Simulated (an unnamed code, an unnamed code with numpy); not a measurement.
# LiF (Griceite): the band gap under zero-point and thermal motion, part 2 of 4

Aim: by how much do lattice vibrations shift the gap of LiF (Griceite) at 0 K and on heating?

unnamed code; DFT LDA, scalar-relativistic, plane waves, PAW.

So far, gap on the ground-state mesh (eV): step 2 (run at the given cell) 8.84; step 3 (smearing width 0.01 eV, other band count) 8.84.

### 6. Frozen phonon, amplitude 0.25495 amu½ Å

The atoms are displaced along one zone-centre mode by its zero-point amplitude, in both senses: the odd part gives the linear coupling, the even part the shift of the gap.

input.yaml reads:

```yaml
crystal:
  lattice:
    - [0.0, 2.014, 2.014]
    - [2.014, 0.0, 2.014]
    - [2.014, 2.014, 0.0]
  atoms:
    - { symbol: Li, position: [0.0205621312, 0.0205621312, -0.0205621312] }
    - { symbol: F, position: [0.4924879321, 0.4924879321, 0.5075120679] }
kpoints:
  mp_grid: { grid: [10, 10, 10] }
hamiltonian:
  xc: lda
scf:
  occupations: { method: gaussian, width: 0.01 }
  n_extra_bands: 8
  convergence: { dr2_threshold: 1.0e-10 }
output:
  eigenvalues: true
  eigenstates:
    kpoints:
      - [0.0, -0.056163291, 0.056163291]
      - [-0.056163291, 0.0, 0.056163291]
      - [-0.056163291, 0.056163291, 0.0]
      - [-0.056163291, -0.112326582, -0.056163291]
      - [-0.056163291, -0.056163291, -0.112326582]
      - [-0.112326582, -0.056163291, -0.056163291]
      - [0.0, 0.0, 0.0]
```

Run with:

```bash
$ dft run input.yaml --threads 4 --pin off --max-ram 16384MiB --backend cpu --events-out ev --progress --plain --runs-dir out
```

Numbers of over 12 decimals in the logs are rounded to 6 here.

Output:

```text
[...]
Crystal: 2 atoms, lattice volume = 16.338 Å³
Basis set: ecut = 420 eV, 331 PW (Γ)
Bands: 13, of which v1, the nominal top of the filled ones, is band 5 counted from 1 (4 counted from 0)
Symmetry: 8 space group operations
[...]
k-points: 102 of 1000 (time reversal used)
[...]
SCF iter   1: F=—  HF=-998.678659 eV  |F-HF|=—  |Δ(HF+E_count)|=         —  Δρ=2.11e-2  dr2=5.00e-2  ethr=1.77e-3  ⟨swp⟩=5.2  Hψ=7050  notcnv=0
[...]
SCF iter   7: F=-998.657611 eV  HF=-998.657611 eV  |F-HF|=3.41e-13  |Δ(HF+E_count)|=  1.06e-10  Δρ=2.50e-7  dr2=3.01e-12  ethr=1.00e-12  ⟨swp⟩=5.0  Hψ=4418  notcnv=0
SCF 1 converged in 7 iterations: F = -998.657611 eV  dr2 = 3.01e-12
[...]
SCF converged after 7 iterations
Free energy (F): -998.657611 eV
[...]
Internal energy: -998.657611 eV  (E = F + TS)
E sigma→0 (E₀):  -998.657611 eV
Fermi energy:    4.990430 eV
[...]
--- Band table (eV; the first three rows and the last of 102) ---
  k-point 0: bands = [... 1 lower, -19.0029, 0.5566, 0.5792, 0.5792, 9.4016, 23.5143, 23.5143, 24.1440, ... 4 higher]
  k-point 1: bands = [... 1 lower, -18.9637, 0.2757, 0.5426, 0.5556, 9.6877, 21.3753, 22.6826, 22.9070, ... 4 higher]
  k-point 2: bands = [... 1 lower, -18.8586, -0.4268, 0.4806, 0.4953, 10.3184, 18.9694, 21.3020, 21.4196, ... 4 higher]
  k-point 101: bands = [... 1 lower, -18.2876, -2.5114, -0.4518, -0.4518, 14.8938, 16.6428, 17.8744, 20.3523, ... 4 higher]
```

The job ended after 0.39 s (4 threads of Intel Xeon 6975P-C (Granite Rapids), shared host; peak memory 0.33 GiB; 1.2 s of CPU time).

This step gave:

| Item | Value |
| --- | --- |
| free energy | -998.6576 eV |
| energy per atom | -499.3288 eV |
| gap on the ground-state mesh | 8.822 eV |
| direct gap on the ground-state mesh | 8.822 eV |

From the run's Fermi level; bands 1 to 5 are filled. Levels at the listed points:

```tsv
k1	k2	k3	band 3 (eV)	band 4 (eV)	band 5 (eV)	band 6 (eV)	band 7 (eV)	band 8 (eV)
0	-0.0562	0.0562	-4.649	-4.478	-4.42	4.657	16.77	17.45
-0.0562	0	0.0562	-4.649	-4.478	-4.42	4.657	16.77	17.45
-0.0562	0.0562	0	-4.645	-4.495	-4.41	4.661	16.76	17.6
-0.0562	-0.1123	-0.0562	-4.649	-4.478	-4.42	4.657	16.77	17.45
-0.0562	-0.0562	-0.1123	-4.645	-4.495	-4.41	4.661	16.76	17.6
-0.1123	-0.0562	-0.0562	-4.649	-4.478	-4.42	4.657	16.77	17.45
0	0	0	-4.434	-4.411	-4.411	4.411	18.52	18.52
```

### 7. Frozen phonon, amplitude -0.25495 amu½ Å

input.yaml, as its differences from that of step 6:

```diff
@@ -6,4 +6,4 @@
   atoms:
-    - { symbol: Li, position: [0.0205621312, 0.0205621312, -0.0205621312] }
-    - { symbol: F, position: [0.4924879321, 0.4924879321, 0.5075120679] }
+    - { symbol: Li, position: [-0.0205621312, -0.0205621312, 0.0205621312] }
+    - { symbol: F, position: [0.5075120679, 0.5075120679, 0.4924879321] }
 kpoints:
```

Output:

```text
[...]
Crystal: 2 atoms, lattice volume = 16.338 Å³
Basis set: ecut = 420 eV, 331 PW (Γ)
Bands: 13, of which v1, the nominal top of the filled ones, is band 5 counted from 1 (4 counted from 0)
Symmetry: 8 space group operations
[...]
k-points: 102 of 1000 (time reversal used)
[...]
--- Band table (eV; the first three rows and the last of 102) ---
  k-point 0: bands = [... 1 lower, -19.0029, 0.5566, 0.5792, 0.5792, 9.4016, 23.5143, 23.5143, 24.1440, ... 4 higher]
  k-point 1: bands = [... 1 lower, -18.9637, 0.2757, 0.5426, 0.5556, 9.6877, 21.3753, 22.6826, 22.9070, ... 4 higher]
  k-point 2: bands = [... 1 lower, -18.8586, -0.4268, 0.4806, 0.4953, 10.3184, 18.9694, 21.3020, 21.4196, ... 4 higher]
  k-point 101: bands = [... 1 lower, -18.2876, -2.5114, -0.4518, -0.4518, 14.8938, 16.6428, 17.8744, 20.3523, ... 4 higher]
[key lines of the parts left out:]
SCF converged after 7 iterations
Free energy (F): -998.657611 eV
Fermi energy:    4.990430 eV
```

Wall time 0.39 s (4 threads); peak memory 0.33 GiB; 1.2 s of CPU time.

### 8. Shifts by mode

The pairs of runs are combined mode by mode.

This step: DFT LDA, scalar-relativistic, plane waves, PAW (unnamed code with numpy post-processing).

Numbers from this step:

| Item | Value |
| --- | --- |
| zero-point shift from zone-centre modes | -41.3 meV |

D: r.m.s. linear shift or splitting per unit displacement, normalised to the mass of the cell; one member of each degenerate set; blank for odd modes whose small values are second-order splittings. Frozen modes, by row:

```tsv
mode	symmetry	frequency (cm⁻¹)	degeneracy	|D| at the valence edge (eV/Å)	|D| at the conduction edge (eV/Å)	gap shift at the zero-point amplitude, one mode (meV)	frequency from the energy (cm⁻¹)
4	T1u	259.3	3	-	-	-13.77	269.7
```

Zone-centre optical modes alone, quadratic order. Gap shift against temperature:

```tsv
temperature (K)	gap shift (meV)
0	-41.3
100	-43.3
200	-56.5
300	-74.8
400	-94.9
600	-137
800	-180
```

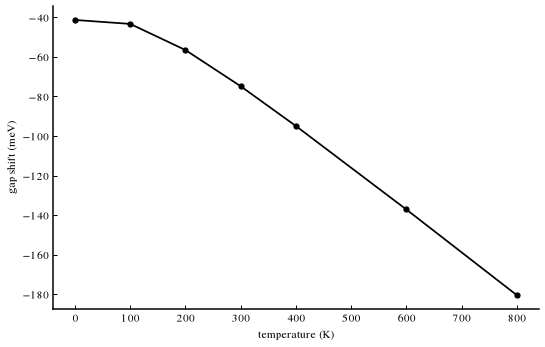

Gap shift, plotted against temperature.

### 9. Phonons, q mesh 3×3×3

This step: DFT LDA, scalar-relativistic, plane waves, PAW (unnamed code).

input.yaml reads:

```yaml
crystal:
  lattice:
    - [0.0, 2.014, 2.014]
    - [2.014, 0.0, 2.014]
    - [2.014, 2.014, 0.0]
  atoms:
    - { symbol: Li, position: [0.0, 0.0, 0.0] }
    - { symbol: F, position: [0.5, 0.5, 0.5] }
kpoints:
  mp_grid: { grid: [12, 12, 12] }
hamiltonian:
  xc: lda
scf:
  occupations: { method: fixed }
output:
  eigenvalues: true
phonons:
  method: dfpt
  qmesh: [3, 3, 3]
  temperatures: { t_max: 1000, t_step: 50 }
  qpath:
    path:
      - [[0.0, 0.0, 0.0], [0.5, 0.0, 0.5], [0.625, 0.25, 0.625]]
      - [[0.375, 0.375, 0.75], [0.0, 0.0, 0.0], [0.5, 0.5, 0.5], [0.5, 0.25, 0.75], [0.5, 0.0, 0.5]]
    npoints: 10
```

Output:

```text
[...]
Crystal: 2 atoms, lattice volume = 16.338 Å³
Basis set: ecut = 420 eV, 331 PW (Γ), exchange–correlation on 40×40×40 points (8 copies of the dense FFT grid, shifted against one another)
Bands: 9, of which v1, the nominal top of the filled ones, is band 5 counted from 1 (4 counted from 0)
Symmetry: 48 space group operations
k-points: 72 of 1728
[...]
SCF iter   1: F=—  HF=-998.687120 eV  |F-HF|=—  |Δ(HF+E_count)|=         —  Δρ=2.15e-2  dr2=5.15e-2  ethr=1.77e-3  ⟨swp⟩=3.9  Hψ=3501  notcnv=0  defer=128
[...]
SCF iter   7: F=-998.666301 eV  HF=-998.666301 eV  |F-HF|=6.82e-13  |Δ(HF+E_count)|=  2.96e-11  Δρ=1.10e-7  dr2=7.60e-13  ethr=1.00e-12  ⟨swp⟩=4.8  Hψ=2415  notcnv=0
SCF 1 converged in 7 iterations: F = -998.666301 eV  dr2 = 7.60e-13
[...]
k-points: 163 of 1728 (irreducible under 8 space group operations, time reversal used)
[...]
SCF iter   3: F=-998.666301 eV  HF=-998.666301 eV  |F-HF|=1.71e-12  |Δ(HF+E_count)|=  2.50e-12  Δρ=1.23e-7  dr2=2.13e-12  ethr=1.00e-12  ⟨swp⟩=1.0  Hψ=3586  notcnv=0
SCF 2 converged in 3 iterations: F = -998.666301 eV  dr2 = 2.13e-12
[...]
SCF converged after 7 iterations
Free energy (F): -998.666301 eV
[...]
Internal energy: -998.666301 eV  (E = F + TS)
E sigma→0 (E₀):  -998.666301 eV
Fermi energy:    0.582243 eV
[...]
--- Band table (eV; the first three rows and the last of 72) ---
[...]
--- Phonons (Γ-DFPT): 2 representative perturbations + reference (Σ response iterations 7) ---
  ASR residual: 3.752e-5 → 0.000e0 eV/Å²; symmetrization residual: 3.417e-7 eV/Å²
  ASR residual per site (eV/Å²): 3.81e-6 3.75e-5
  Γ frequencies (cm⁻¹): 0.00 0.00 0.00 259.34 259.34 259.34
  Unit cell's response to a homogeneous field, on a k mesh of 12×12×12: 1 representative field direction (Σ response iterations 6)
  ε∞ (high-frequency dielectric tensor):
        2.091456    -0.000000    -0.000000
       -0.000000     2.091456    -0.000000
        0.000000     0.000000     2.091456
  ε⁰ (static dielectric tensor): not given — the deck does not say what the cell's rigid motions are, and on a molecule in a box or a wire the rigid rotations would enter the sum over the modes at Γ. For a crystal or a slab, whose only rigid motions are the translations, set phonons.rigid_motions: translations.
  Born effective charges Z* (e; rows j = field, columns β = displacement):
    site 0:
         1.05035    0.00000    0.00000
        -0.00000    1.05035    0.00000
         0.00000    0.00000    1.05035
    site 1:
        -1.05035   -0.00000    0.00000
         0.00000   -1.05035   -0.00000
         0.00000   -0.00000   -1.05035
  Z* charge neutrality: 2.395e-7 e pre-enforcement
[...]
optical modes at Γ without the LO–TO term, one row a degenerate level:
      ω (cm⁻¹)  modes    IR ((D/Å)²/amu)
        259.34      3            15.0216
  optical modes at Γ + LO–TO along q̂ = [1.0000, 0.0000, 0.0000]:
      ω (cm⁻¹)  modes    IR ((D/Å)²/amu)
        259.34      2            10.0144
        616.27      1             5.0072
  optical modes at Γ + LO–TO along q̂ = [0.0000, 1.0000, 0.0000]:
      ω (cm⁻¹)  modes    IR ((D/Å)²/amu)
        259.34      2            10.0144
        616.27      1             5.0072
  optical modes at Γ + LO–TO along q̂ = [0.0000, 0.0000, 1.0000]:
      ω (cm⁻¹)  modes    IR ((D/Å)²/amu)
        259.34      2            10.0144
        616.27      1             5.0072
--- Phonons (arbitrary-q DFPT): 4 irreducible q on the 3×3×3 mesh ---
  q = [0.0000, 0.0000, 0.0000] (star 1, of the zone-centre solve; hermiticity 5.44e-7, symmetrization 2.37e-13): -0.00 -0.00 0.00 259.34 259.34 259.34
  q = [0.0000, 0.0000, 0.3333] (star 8, 2 solved perturbations on 936 of 1728 k-point pairs; hermiticity 6.33e-8, symmetrization 2.55e-10): 159.41 159.41 258.06 258.06 301.79 590.69
  q = [0.0000, 0.3333, 0.3333] (star 6, 4 solved perturbations in 1608 linear systems a pass and spin channel, the states on 510 of 1728 k-point pairs; hermiticity 1.43e-7, symmetrization 1.31e-9): 208.17 208.17 269.05 288.32 288.32 493.66
[...]
sum rule: each row above includes the acoustic sum rule's correction from the zone centre's row sums; it moved no ω² by more than (0.73 cm⁻¹)²
  mesh force constants: q→R imaginary residual 1.67e-16; ASR residual 3.752e-5 → 0.000e0 eV/Å²; symmetrization residual 3.553e-15 eV/Å²
  interpolated dispersion: 63 rows × 6 modes
  density of states and harmonic sums: on the 27×27×27 q-mesh, interpolated from the force constants of a 3×3×3 supercell (with the dipole–dipole term)
  largest difference from the sums on the solved wave vectors: F 1.74e-2 eV, S 2.71e-5 and C_V 9.40e-6 eV/K
  zero-point energy: 0.111107 eV/cell   skipped modes (ω ≤ 0): 3   left out of the sums: 2.54e-5 of the cell's modes: C_V's classical limit lies that fraction below 3 k_B per atom; for a crystal, a wire or a layer, F and S can be off by more, and a phonons.interpolated_qmesh denser along its periods is the remedy for the sampling
```

Elapsed: 11 s, on 4 threads; peak memory 0.66 GiB; 41 s of CPU time.

This step gave:

```yaml
free_energy: -998.6663 eV
energy_per_atom: -499.3332 eV
vbm_k: 0, 0.08333, -0.08333
eps_static_absent: rigid_motions_undeclared
lowest_on_path: 0 cm⁻¹
zero_point_energy: 0.1111 eV/cell
unstable_on_mesh: no
share_imaginary: 0
highest_frequency: 615.7 cm⁻¹
mean_frequency: 298.7 cm⁻¹
debye_temperature_moment2: 592 K, from the second moment of the spectrum
log_mean_frequency: 279.4 cm⁻¹
gap_on_the_ground_state_mesh: 8.842 eV
direct_gap_on_the_ground_state_mesh: 8.843 eV
```

LO-TO term included. The phonon branches at the labelled points (cm⁻¹):

```tsv
point	branch 1	branch 2	branch 3	branch 4	branch 5	branch 6
Γ	0	0	0	259	259	616
X	240	240	287	287	304	433
U	224	282	283	293	387	403
jump to K	224	282	283	293	387	403
Γ	0	0	0	259	259	616
L	191	191	260	260	360	576
W	247	281	281	340	373	373
X	240	240	287	287	304	433
```

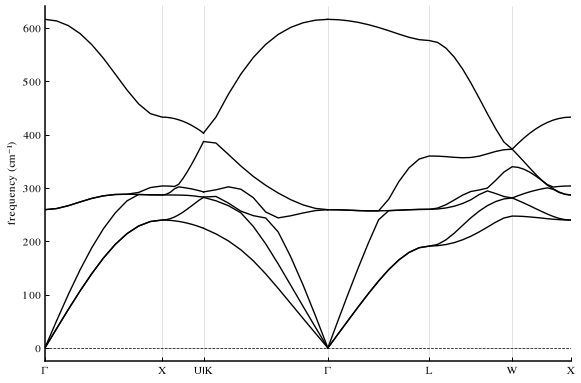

Phonon branches along the path.

The phonon density of states has structure finer than the step of the table below, so its rows give means over 50 cm⁻¹, whole bins alone (the curve runs from 2.5 to 618 cm⁻¹). Peaks (cm⁻¹: height): 287.5: 0.0564, 357.5: 0.0194.

Tetrahedra on 27 27 27, mean over bins of 5 cm⁻¹. Phonon density of states against wavenumber; means over each step:

```tsv
wavenumber (cm⁻¹)	phonon density of states (1/cm⁻¹/cell)
50	5.8e-4
100	0.00231
150	0.00627
200	0.0180
250	0.0306
300	0.0312
350	0.0105
400	0.00242
450	0.00464
500	0.00483
550	0.00569
```

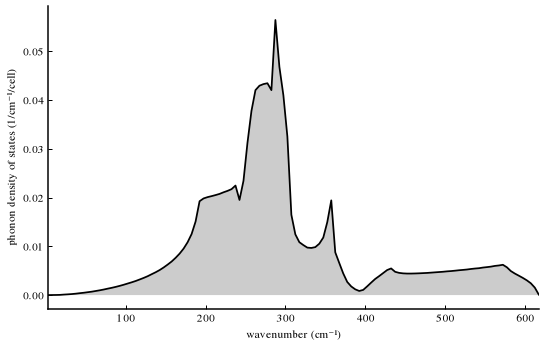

Phonon density of states against wavenumber.

### 10. The crystal at rest, 54 atoms

System of this step: LiF (Griceite). The cell holds 54 atoms: 27 Li and 27 F. Its edges and angles: a = 8.545 Å, b = 8.545 Å, c = 8.545 Å, α = 60.0°, β = 60.0°, γ = 60.0°. It derives from LiF, repeated 3×3×3.

input.yaml reads:

```yaml
crystal:
  lattice:
    - [0.0, 6.042, 6.042]
    - [6.042, 0.0, 6.042]
    - [6.042, 6.042, 0.0]
  atoms:
    - { symbol: Li, position: [0.0, 0.0, 0.0] }
    - { symbol: Li, position: [0.3333333333, 0.0, 0.0] }
    - { symbol: Li, position: [0.6666666667, 0.0, 0.0] }
    - { symbol: Li, position: [0.0, 0.3333333333, 0.0] }
    - { symbol: Li, position: [0.3333333333, 0.3333333333, 0.0] }
    - { symbol: Li, position: [0.6666666667, 0.3333333333, 0.0] }
    - { symbol: Li, position: [0.0, 0.6666666667, 0.0] }
    - { symbol: Li, position: [0.3333333333, 0.6666666667, 0.0] }
    - { symbol: Li, position: [0.6666666667, 0.6666666667, 0.0] }
    - { symbol: Li, position: [0.0, 0.0, 0.3333333333] }
    - { symbol: Li, position: [0.3333333333, 0.0, 0.3333333333] }
    - { symbol: Li, position: [0.6666666667, 0.0, 0.3333333333] }
    - { symbol: Li, position: [0.0, 0.3333333333, 0.3333333333] }
    - { symbol: Li, position: [0.3333333333, 0.3333333333, 0.3333333333] }
    - { symbol: Li, position: [0.6666666667, 0.3333333333, 0.3333333333] }
    - { symbol: Li, position: [0.0, 0.6666666667, 0.3333333333] }
    - { symbol: Li, position: [0.3333333333, 0.6666666667, 0.3333333333] }
    - { symbol: Li, position: [0.6666666667, 0.6666666667, 0.3333333333] }
    - { symbol: Li, position: [0.0, 0.0, 0.6666666667] }
    - { symbol: Li, position: [0.3333333333, 0.0, 0.6666666667] }
    - { symbol: Li, position: [0.6666666667, 0.0, 0.6666666667] }
    - { symbol: Li, position: [0.0, 0.3333333333, 0.6666666667] }
    - { symbol: Li, position: [0.3333333333, 0.3333333333, 0.6666666667] }
    - { symbol: Li, position: [0.6666666667, 0.3333333333, 0.6666666667] }
    - { symbol: Li, position: [0.0, 0.6666666667, 0.6666666667] }
    - { symbol: Li, position: [0.3333333333, 0.6666666667, 0.6666666667] }
    - { symbol: Li, position: [0.6666666667, 0.6666666667, 0.6666666667] }
    - { symbol: F, position: [0.1666666667, 0.1666666667, 0.1666666667] }
    - { symbol: F, position: [0.5, 0.1666666667, 0.1666666667] }
    - { symbol: F, position: [0.8333333333, 0.1666666667, 0.1666666667] }
    - { symbol: F, position: [0.1666666667, 0.5, 0.1666666667] }
    - { symbol: F, position: [0.5, 0.5, 0.1666666667] }
    - { symbol: F, position: [0.8333333333, 0.5, 0.1666666667] }
    - { symbol: F, position: [0.1666666667, 0.8333333333, 0.1666666667] }
    - { symbol: F, position: [0.5, 0.8333333333, 0.1666666667] }
    - { symbol: F, position: [0.8333333333, 0.8333333333, 0.1666666667] }
    - { symbol: F, position: [0.1666666667, 0.1666666667, 0.5] }
    - { symbol: F, position: [0.5, 0.1666666667, 0.5] }
    - { symbol: F, position: [0.8333333333, 0.1666666667, 0.5] }
    - { symbol: F, position: [0.1666666667, 0.5, 0.5] }
    - { symbol: F, position: [0.5, 0.5, 0.5] }
    - { symbol: F, position: [0.8333333333, 0.5, 0.5] }
    - { symbol: F, position: [0.1666666667, 0.8333333333, 0.5] }
    - { symbol: F, position: [0.5, 0.8333333333, 0.5] }
    - { symbol: F, position: [0.8333333333, 0.8333333333, 0.5] }
    - { symbol: F, position: [0.1666666667, 0.1666666667, 0.8333333333] }
    - { symbol: F, position: [0.5, 0.1666666667, 0.8333333333] }
    - { symbol: F, position: [0.8333333333, 0.1666666667, 0.8333333333] }
    - { symbol: F, position: [0.1666666667, 0.5, 0.8333333333] }
    - { symbol: F, position: [0.5, 0.5, 0.8333333333] }
    - { symbol: F, position: [0.8333333333, 0.5, 0.8333333333] }
    - { symbol: F, position: [0.1666666667, 0.8333333333, 0.8333333333] }
    - { symbol: F, position: [0.5, 0.8333333333, 0.8333333333] }
    - { symbol: F, position: [0.8333333333, 0.8333333333, 0.8333333333] }
kpoints:
  mp_grid: { grid: [2, 2, 2] }
hamiltonian:
  xc: lda
scf:
  occupations: { method: gaussian, width: 0.01 }
  n_extra_bands: 13
output:
  stress: true
  eigenvalues: true
  eigenstates:
    kpoints:
      - [0.0, 0.831510127, 0.168489873]
      - [0.831510127, 0.0, 0.168489873]
      - [0.831510127, 0.168489873, 0.0]
      - [0.0, 0.0, 0.0]
```

Output:

```text
[...]
Crystal: 54 atoms, lattice volume = 441.136 Å³
Basis set: ecut = 420 eV, 8609 PW (Γ)
Bands: 148, of which v1, the nominal top of the filled ones, is band 135 counted from 1 (134 counted from 0)
Symmetry: 1296 space group operations
[...]
k-points: 3 of 8
[...]
-0.000000      -6.455342      -0.000000
        0.000000       0.000000      -6.455342
  P = ⅓ Tr σ = -6.4553 GPa (-64.553 kbar)
--- Band table (eV) ---
  k-point 0: bands = [... 131 lower, 0.4068, 0.5810, 0.5810, 0.5810, 9.4241, 10.9330, 10.9330, 10.9330, ... 9 higher]
  k-point 1: bands = [... 131 lower, 0.5210, 0.5210, 0.5210, 0.5210, 10.1192, 10.1192, 10.9814, 11.6668, ... 9 higher]
  k-point 2: bands = [... 131 lower, 0.5309, 0.5309, 0.5309, 0.5309, 10.5105, 10.5105, 11.0519, 11.0519, ... 9 higher]
[key lines of the parts left out:]
SCF converged after 7 iterations
Free energy (F): -26963.992553 eV
Fermi energy:    5.002533 eV
```

Run time: 3.9 s. Hardware: 4 threads; peak memory 1.6 GiB; 15 s of CPU time.

From the run's Fermi level; bands 1 to 135 are filled. Levels at the listed points:

```tsv
k1	k2	k3	band 133 (eV)	band 134 (eV)	band 135 (eV)	band 136 (eV)	band 137 (eV)	band 138 (eV)
0	0.8315	0.1685	-4.554	-4.489	-4.42	4.669	5.778	5.778
0.8315	0	0.1685	-4.554	-4.489	-4.42	4.669	5.778	5.778
0.8315	0.1685	0	-4.554	-4.489	-4.42	4.669	5.778	5.778
0	0	0	-4.422	-4.422	-4.422	4.422	5.931	5.931
```

The run ends at a pressure of -6.46 GPa.

[end of part 2 of 4]

[Launcher and loader lines and one remark on files are left out of these logs.]

[Logs are printed without paths, hosts, clocks, repeated set-up lines and the standing remarks that a program may print on its own settings, such as how far it seeks lower states.]

[Hosts, paths, dates, database ids (printed as entryN), source tags and the programs' standing remarks are cut or masked in the printed files.]
